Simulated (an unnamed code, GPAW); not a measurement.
# Polarisability and absorbance of two-dimensional PbSeS (model structure), part 2 of 2

A sheet has no bulk dielectric constant, so the results for PbSeS (model structure) are given per area. The cell was made here by substitution or stacking, whether or not such a phase is known. The cell is first relaxed with the unnamed code.

GPAW 26.7.0; DFT, RPBE, plane-wave PAW (GPAW data sets), scalar-relativistic, RPA, optical limit.

So far: The structure; Relaxation.

### Step 3. Ground state

The self-consistent density comes first; it also tells whether there is a gap, which decides the occupations and the need for a Drude term.

This step: DFT, RPBE, plane-wave PAW (GPAW data sets), scalar-relativistic, ground state (GPAW 26.7.0).

The cell differs from the one that the last finished run ended in (c 29.976 → 19.035 Å).

gs.py

```python
from ase import Atoms
from ase.dft.bandgap import bandgap
from gpaw import GPAW, PW, FermiDirac

atoms = Atoms(['Pb', 'Se', 'S'],
              cell=[[3.986608147783, 0.000000006002, 0.000000000000],
                    [-1.993304079090, 3.452503927913, 0.000000000000],
                    [0.000000000000, 0.000000000000, 19.035220800000]],
              scaled_positions=[[0.333333333333, 0.666666666667, 0.495612080300],
                                [0.000000000000, 0.000000000000, 0.584519686800],
                                [0.666666666667, 0.333333333333, 0.415480313200]],
              pbc=[True, True, False])
atoms.calc = GPAW(mode=PW(400), xc='RPBE', kpts={'size': (7, 7, 1), 'gamma': True},
                  occupations=FermiDirac(0.05), maxiter=150, txt='gs.txt')
print('energy (eV)', atoms.get_potential_energy())
print('Fermi level (eV)', atoms.calc.get_fermi_level())
print('valence electrons', atoms.calc.get_number_of_electrons())
print('gap (eV)', bandgap(atoms.calc, output=None)[0])
print('direct gap (eV)', bandgap(atoms.calc, direct=True, output=None)[0])
atoms.calc.write('gs.gpw')
```

The run is started by

```console
$ OMP_NUM_THREADS=1 python gs.py
```

Numbers of over 12 decimals in the logs are rounded to 6 here.

Log:

```text
__  _  _
 | _ |_)|_||  |
 |__||  | ||/\| - 26.7.0

Versions:
  Python: 3.12.14
  ASE:    3.29.0
  Numpy:  2.5.5
  Scipy:  1.18.1
  Libxc:  7.0.0

Input parameters:
  mode=PW(ecut=400.0),
  kpts=MonkhorstPack(size=(7, 7, 1), gamma=True),
  maxiter=150,
  occupations=Occupations(name='fermi-dirac', width=0.05, fixmagmom=False),
  xc=XC(name='RPBE')

Diagonalizing LCAO Hamiltonian
Converting LCAO to pw mode

       Se
         Pb

             S

Atoms  # Å, Bohr magnetons
|   | symbol |         x |        y |         z |    initial magnetic moments |
| 0 |     Pb | -0.000000 | 2.301669 |  9.434085 | ( 0.0000,  0.0000,  0.0000) |
| 1 |     Se |  0.000000 | 0.000000 | 11.126461 | ( 0.0000,  0.0000,  0.0000) |
| 2 |      S |  1.993304 | 1.150835 |  7.908759 | ( 0.0000,  0.0000,  0.0000) |

Unit cell  # Å
| periodic |         x |        y |         z |   lengths |     angles |
|      yes |  3.986608 | 0.000000 |  0.000000 |  3.986608 |  90.000000 |
|      yes | -1.993304 | 3.452504 |  0.000000 |  3.986608 |  90.000000 |
|       no |  0.000000 | 0.000000 | 19.035221 | 19.035221 | 120.000000 |

Number of symmetries: 6
Symmetry operations  # r_c * U_cc + t_c -> r_c
|   | kind |            matrix            |
| 0 |  σ   |  1, 1, 0,  0,-1, 0,  0, 0, 1 |
| 1 |  E   |  1, 0, 0,  0, 1, 0,  0, 0, 1 |
| 2 |  C3  |  0, 1, 0, -1,-1, 0,  0, 0, 1 |
| 3 |  σ   |  0,-1, 0, -1, 0, 0,  0, 0, 1 |
| 4 |  σ   | -1, 0, 0,  1, 1, 0,  0, 0, 1 |
| 5 |  C3  | -1,-1, 0,  1, 0, 0,  0, 0, 1 |

BZ-sampling:
  Number of BZ points: 49
  Number of IBZ points: 8

  Monkhorst-Pack size: [7, 7, 1]
  Monkhorst-Pack shift: [0, 0, 0]

K-points  # in reciprocal-cell coordinates
|   |                                coordinates |     weight |
| 0 | (  0.00000000,   0.00000000,   0.00000000) | 0.02040816 |
| 1 | (  0.14285714,   0.00000000,   0.00000000) | 0.12244898 |
| 2 | (  0.28571429,  -0.14285714,   0.00000000) | 0.12244898 |
| 3 | (  0.28571429,   0.00000000,   0.00000000) | 0.12244898 |
| 4 | (  0.42857143,  -0.14285714,   0.00000000) | 0.24489796 |
| 5 | (  0.42857143,   0.00000000,   0.00000000) | 0.12244898 |
| 6 | (  0.42857143,   0.28571429,   0.00000000) | 0.12244898 |
| 7 | (  0.42857143,   0.42857143,   0.00000000) | 0.12244898 |

Plane wave coefficients: 4815
Cutoff: 400.0 eV

Spin-components: 1 (collinear spins)
Bands:           17
Projectors:      16
Spin-degeneracy: 2
Datatype:        complex128

Parallelization:
  kpt:    1
  domain: 1
  band:   1

Density:
  Valence electrons: 26.0
  Components: 1
  Grid points: [20 20 90]
  Charge: 0.0  # |e|

Potential:
  Grid points: [20 20 90]

species:
  Pb:
    name:    Lead
    id:
    Z:       82.0
    valence: 14
    core:    68
    charge:  0.0  # [|e|]
    compensation charges:
      type: gauss
      rc: 0.38  # [Å]
      lmax: 2
    cutoffs:
      filter: 2.36  # [Å]
      core: 2.43  # [Å]
    projectors
    | kind |    occ | energy [eV] | rcut [Å] |
    |   6s |  2.000 |     -11.900 |    1.259 |
    |   6p |  2.000 |      -3.434 |    1.275 |
    |   5d | 10.000 |     -21.207 |    1.217 |
    |    s |        |      15.312 |    1.259 |
    |    p |        |      23.777 |    1.275 |
    |    d |        |       6.004 |    1.217 |

    Using partial waves for Pb as LCAO basis

  Se:
    name:    Selenium
    id:
    Z:       34.0
    valence: 6
    core:    28
    charge:  0.0  # [|e|]
    compensation charges:
      type: gauss
      rc: 0.27  # [Å]
      lmax: 2
    cutoffs:
      filter: 1.77  # [Å]
      core: 2.67  # [Å]
    projectors
    | kind |    occ | energy [eV] | rcut [Å] |
    |   4s |  2.000 |     -17.221 |    0.847 |
    |   4p |  4.000 |      -6.481 |    1.005 |
    |    s |        |       9.991 |    0.847 |
    |    p |        |      20.730 |    1.005 |
    |    d |        |       0.000 |    0.847 |

    Using partial waves for Se as LCAO basis

  S:
    name:    Sulfur
    id:
    Z:       16.0
    valence: 6
    core:    10
    charge:  0.0  # [|e|]
    compensation charges:
      type: gauss
      rc: 0.24  # [Å]
      lmax: 2
    cutoffs:
      filter: 1.77  # [Å]
      core: 1.66  # [Å]
    projectors
    | kind |    occ | energy [eV] | rcut [Å] |
    |   3s |  2.000 |     -17.247 |    0.974 |
    |   3p |  4.000 |      -6.991 |    0.979 |
    |    s |        |       9.964 |    0.974 |
    |    p |        |      20.220 |    0.979 |
    |    d |        |       0.000 |    0.900 |

    Using partial waves for S as LCAO basis

Reference energy: -644261.315216  # eV

eigensolver:
  PPCG
  Converge bands: occupied
  niter=2

density mixing:
  MSR1-Mixer
  Pratt-step length: 0.05
  Maximum mixing coefficient: 0.75
  Old densities: 10
  SVD Regularization: 0.005
  Good broyden scale: 1.0
  Trust region scale: 1.0
  Backstep threshold: 4.0
  History deletion threshold: 6.0
  Fourier metric: weight=20.0, sigma=0.015

occupation numbers:
  Fermi-Dirac:
    width: 0.0500  # eV

poisson solver:
  ecut: 3200.0  # eV

xc functional:
  name: RPBE with 2 nearest neighbor stencil

convergence criteria:
- Maximum [total energy] change in last 3 cyles: 0.0005 eV / valence electron
- Maximum integral of absolute [dens]ity change: 0.0001 electrons / valence electron
- Maximum integral of absolute [eigenst]ate change: 4e-08 eV^2 / valence electron
maximum number of iterations: 150

SCF iterations
|iter     |      energy | eigst |  dens |
|iter:   1||  -10.741268 | -0.02 |       |
|iter:   2||  -10.642346 | -1.64 | -1.17 |
|iter:   3||  -10.560881 | -1.39 | -1.22 |
|iter:   4||  -10.451571 | -1.33 | -1.38 |
|iter:   5||  -10.369038 | -2.41 | -1.55 |
|iter:   6||  -10.371489 | -3.12 | -2.06 |
|iter:   7||  -10.371422c| -4.35 | -2.88 |
|iter:   8||  -10.371458c| -5.21 | -3.38 |
|iter:   9||  -10.371467c| -5.98 | -3.76 |
|iter:  10||  -10.371469c| -6.52 | -4.13c|
|iter:  11||  -10.371470c| -7.46c| -4.86c|

Converged in 11 steps
Energy contributions relative to reference atoms: (reference = -644261.315216)

Energy contributions:
  Kinetic:          20.551310
  Coulomb:         -20.148698
  Zero:             -0.032089
  External:          0.000000
  Xc:              -10.740941
  Entropy:          -0.002104
  Spinorbit:         0.000000
  ----------------------------
  Free energy:     -10.372522
  Extrapolated:    -10.371470

dipole moment: (-8.952016, -11.760255, 0.038800)  # |e|*Ang

Fermi level: -2.762
Eigenvalues  # (at kpt = [0.000, 0.000, 0.000])
| band index |      eig [eV] | occ [0-2] |
|          0 |       -19.316 |     2.000 |
|        ... |               |           |
|          5 |       -15.857 |     2.000 |
|          6 |       -14.548 |     2.000 |
|          7 |        -9.026 |     2.000 |
|          8 |        -3.856 |     2.000 |
|          9 |        -3.744 |     2.000 |
|         10 |        -3.744 |     2.000 |
|         11 |        -2.959 |     1.962 |
|         12 |        -2.959 |     1.962 |
|         13 |        -2.278 |     0.000 |
|         14 |         0.255 |     0.000 |
|         15 |         1.834 |     0.000 |
|         16 |         1.834 |     0.000 |

Gap: 0.403 eV
Transition (v -> c):
  (s=0, k=0, n=12, [0.00, 0.00, 0.00]) -> (s=0, k=5, n=13, [0.43, 0.00, 0.00])
Direct/indirect transitions are different
Direct gap: 0.662 eV
Transition at: (s=0, k=5, n=12, [0.43, 0.00, 0.00])
vacuum-level: 3.303  # V

--- standard output ---
energy (eV) -10.371470
Fermi level (eV) -2.762213
valence electrons 26.0
gap (eV) 0.403083
direct gap (eV) 0.662433
```

Numbers from this step:

| Item | Value |
| --- | --- |
| energy | -10.37 eV |
| Fermi energy | -2.762 eV |
| gap on the k-mesh | 0.4031 eV |
| direct gap on the mesh | 0.6624 eV |
| electrons | 26 |

There is a gap, 0.40 eV on this mesh (points off the mesh can give less), so no carriers' term is needed.

### Step 4. Bands for the response

At the fixed density, many empty bands are solved on the mesh of the response, since the spectrum sums over them.

This step: DFT, RPBE, plane-wave PAW (GPAW data sets), scalar-relativistic, bands at fixed density (GPAW 26.7.0).

nscf.py

```python
from ase.dft.bandgap import bandgap
from gpaw import GPAW, FermiDirac

calc = GPAW('gs.gpw').fixed_density(kpts={'size': (18, 18, 1), 'gamma': True}, nbands=60, convergence={'bands': 54},
                                    occupations=FermiDirac(0.001), txt='nscf.txt')
print('gap (eV)', bandgap(calc, output=None)[0])
print('direct gap (eV)', bandgap(calc, direct=True, output=None)[0])
print('top band over the Fermi level (eV)', min(calc.get_eigenvalues(kpt=k)[53] for k in range(len(calc.get_ibz_k_points()))) - calc.get_fermi_level())
calc.write('full.gpw', mode='all')
```

The run is started by

```console
$ OMP_NUM_THREADS=1 python nscf.py
```

Log:

```text
Diagonalizing LCAO Hamiltonian
Converting LCAO to pw mode
convergence criteria:
- Maximum integral of absolute [eigenst]ate change: 4e-08 eV^2 / valence electron
maximum number of iterations: 150

SCF iterations
|iter     |      energy | eigst |  dens |
|iter:   1||             | +3.51 |       |
|iter:   2||             | +2.19 |       |
|iter:   3||             | +1.31 |       |
|iter:   4||             | +0.20 |       |
|iter:   5||             | -0.61 |       |
|iter:   6||             | -1.49 |       |
|iter:   7||             | -2.15 |       |
|iter:   8||             | -2.93 |       |
|iter:   9||             | -3.56 |       |
|iter:  10||             | -4.29 |       |
|iter:  11||             | -4.89 |       |
|iter:  12||             | -5.60 |       |
|iter:  13||             | -6.19 |       |
|iter:  14||             | -6.80 |       |
|iter:  15||             | -7.23 |       |
|iter:  16||             | -7.55c|       |
SCF steps: 16
  __  _  _
 | _ |_)|_||  |
 |__||  | ||/\| - 26.7.0

Versions:
  Python: 3.12.14
  ASE:    3.29.0
  Numpy:  2.5.5
  Scipy:  1.18.1
  Libxc:  7.0.0

Input parameters:
  mode=PW(ecut=400.0),
  convergence={'bands': 54},
  gpts=array([20, 20, 90]),
  kpts=MonkhorstPack(size=(18, 18, 1), gamma=True),
  maxiter=150,
  nbands=60,
  occupations=Occupations(name='fermi-dirac', width=0.001, fixmagmom=False),
  parallel={},
  xc=XC(name='RPBE')

--- standard output ---
gap (eV) 0.329356
direct gap (eV) 0.603300
top band over the Fermi level (eV) 18.383086
```

Read-outs, printed or worked out from the files:

* gap on the k-mesh: 0.3294 eV
* direct gap on the mesh: 0.6033 eV

### Step 5. Dielectric function, RPA

Local fields let the induced charge screen the field inside the cell, which as a rule lowers ε, most along directions where the density is uneven.

This step: DFT, RPBE, plane-wave PAW (GPAW data sets), scalar-relativistic, RPA, optical limit (GPAW 26.7.0).

df.py

```python
from gpaw.response.df import DielectricFunction

df = DielectricFunction('full.gpw', frequencies={'type': 'nonlinear', 'domega0': 0.03, 'omega2': 8},
                        ecut=50,
                        eta=0.05,
                        nbands=54,
                        truncation='2D',
                        txt='df.txt')
for direction in ['x', 'z']:
    df.get_polarizability(xc='RPA', direction=direction, filename=f'df_{direction}.csv')
```

The run is started by

```console
$ OMP_NUM_THREADS=1 python df.py
```

Log:

```text
Using integrator: PointIntegrator
NonLinearFrequencyDescriptor(from 0.000 to 36.497 eV, 422 points)
Nonperiodic BCs:  [False False  True]
Using integrator: PointIntegrator
NonLinearFrequencyDescriptor(from 0.000 to 36.497 eV, 422 points)
Nonperiodic BCs:  [False False  True]

Calculating chi0 body with:
    Ground state adapter containing:
    Number of spins: 1
    Number of kpoints: 324
    Number of irreducible kpoints: 37
    Number of completely occupied states: 13
    Number of partially occupied states: 13

    Linear response parametrization:
    q_c: [0.0, 0.0, 0.0]
    Number of frequency points: 422
    Planewave cutoff: 50.0
    Number of bands: 54
    Number of planewaves: 201
    Broadening (eta): 0.05

Integrating chi0 body.

Symmetries of q_c:
    Direct symmetries (Uq -> q): 6
    Indirect symmetries (TUq -> q): 6
In total 12 allowed symmetries.

37 groups of equivalent kpoints. 88.580247% reduction.

Integral kind: spectral function

Calculating chi0 optical extensions with:
    Ground state adapter containing:
    Number of spins: 1
    Number of kpoints: 324
    Number of irreducible kpoints: 37
    Number of completely occupied states: 13
    Number of partially occupied states: 13

    Linear response parametrization:
    Number of frequency points: 422
    Planewave cutoff: 50.0
    Number of bands: 54
    Number of planewaves: 201
    Broadening (eta): 0.05
Integrating chi0 head and wings.

Symmetries of q_c:
    Direct symmetries (Uq -> q): 6
    Indirect symmetries (TUq -> q): 6
In total 12 allowed symmetries.

37 groups of equivalent kpoints. 88.580247% reduction.

Integral kind: spectral function wings
```

Read-outs, printed or worked out from the files:

```
static polarisability along x : 6.389 Å
```

The absorbance of the free sheet, E ∥ x has structure finer than the step of the table below, so its rows give means over 1 eV, whole bins alone (the curve runs from 0 to 18.3 eV). Peaks (eV: height): 2.5: 15.5, 4.6: 17.4, 5.2: 11.2, 5.9: 12.0, 6.3: 16.7, 8.8: 10.1, 9.2: 9.34.

Sum at mesh points, not converged in k; values under the direct gap are tails of Lorentzian lines. Absorbance of the free sheet, E ∥ x against photon energy; means over each step:

| photon energy (eV) | absorbance of the free sheet, E ∥ x (%) |
| --- | --- |
| 1 | 1.73 |
| 2 | 5.47 |
| 3 | 8.05 |
| 4 | 10.4 |
| 5 | 10.2 |
| 6 | 11.6 |
| 7 | 5.17 |
| 8 | 3.04 |
| 9 | 7.60 |
| 10 | 5.33 |
| 11 | 4.53 |
| 12 | 3.77 |
| 13 | 4.33 |
| 14 | 4.22 |
| 15 | 2.99 |
| 16 | 2.52 |
| 17 | 2.06 |

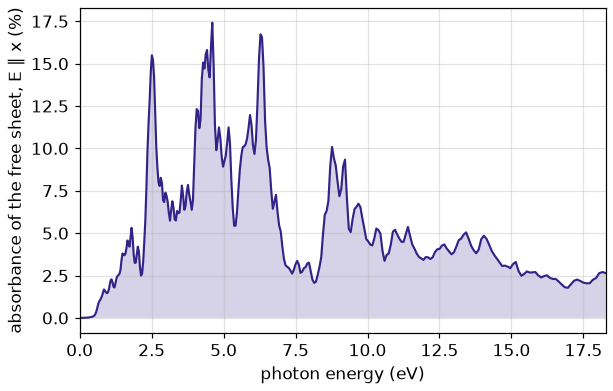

Absorbance of the free sheet, E ∥ x, plotted against photon energy.

The Im polarisability per area has structure finer than the step of the table below, so its rows give means over 1 eV, whole bins alone (the curve runs from 0 to 18.3 eV). Peaks (eV: height): E ∥ x 1.8: 4.89, 2.5: 11.6, 4.6: 7.27, 6.3: 5.08, 8.8: 2.02; E ∥ z 8.3: 0.316, 13.4: 0.564, 17.1: 1.47.

Sum at mesh points, not converged in k; values under the direct gap are tails of Lorentzian lines. The Im polarisability per area by photon energy; means over each step:

| photon energy (eV) | E ∥ x (Å) | E ∥ z (Å) |
| --- | --- | --- |
| 1 | 2.60 | 6.6e-4 |
| 2 | 4.51 | 0.00693 |
| 3 | 4.84 | 0.0149 |
| 4 | 4.54 | 0.00771 |
| 5 | 3.72 | 0.0254 |
| 6 | 3.45 | 0.0271 |
| 7 | 1.27 | 0.0730 |
| 8 | 0.616 | 0.166 |
| 9 | 1.45 | 0.217 |
| 10 | 0.892 | 0.141 |
| 11 | 0.677 | 0.155 |
| 12 | 0.514 | 0.258 |
| 13 | 0.547 | 0.416 |
| 14 | 0.495 | 0.409 |
| 15 | 0.324 | 0.507 |
| 16 | 0.255 | 0.945 |
| 17 | 0.195 | 1.18 |

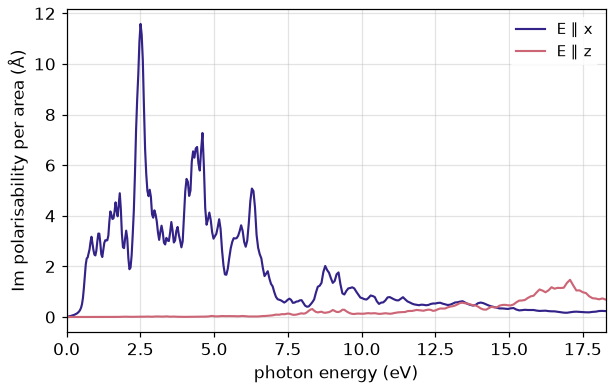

Im polarisability per area, plotted against photon energy.

### Step 6. Summary of results

```yaml
static_polarisability_along_x: 6.39 Å
```

In words: At this level (RPBE, RPA) the PbSeS sheet has a static in-plane polarisability of 6.39 Å and absorbs 4.7 % of green light at normal incidence. On the mesh the gap is 0.33 eV and the least direct gap 0.60 eV, so on this mesh the band edges lie at different points. Excitons and phonon-assisted transitions are missing; RPBE gaps are as a rule too small, which pulls the onset down and the polarisability up, while the missing spin-orbit coupling works the other way with such heavy atoms. Spin-orbit coupling is left out although heavy atoms are present. The curves end at 18 eV, about where the summed bands run out. GPAW gives the polarisability directly, with the Coulomb interaction cut off across the sheet. The sum runs over mesh points 0.10 Å⁻¹ apart with no interpolation, so peaks are partly noise of the mesh; over so small a direct gap single mesh points weigh heavily, so ε∞, n and their changes from run to run can be far off.

[Machine, clock and banner lines and Python warnings are left out of the logs.]

[Logs are printed without paths, hosts, clocks, repeated set-up lines and the standing remarks that a program may print on its own settings, such as how far it seeks lower states.]

[Hosts, paths, dates, database ids (printed as entryN), source tags and the programs' standing remarks are cut or masked in the printed files.]
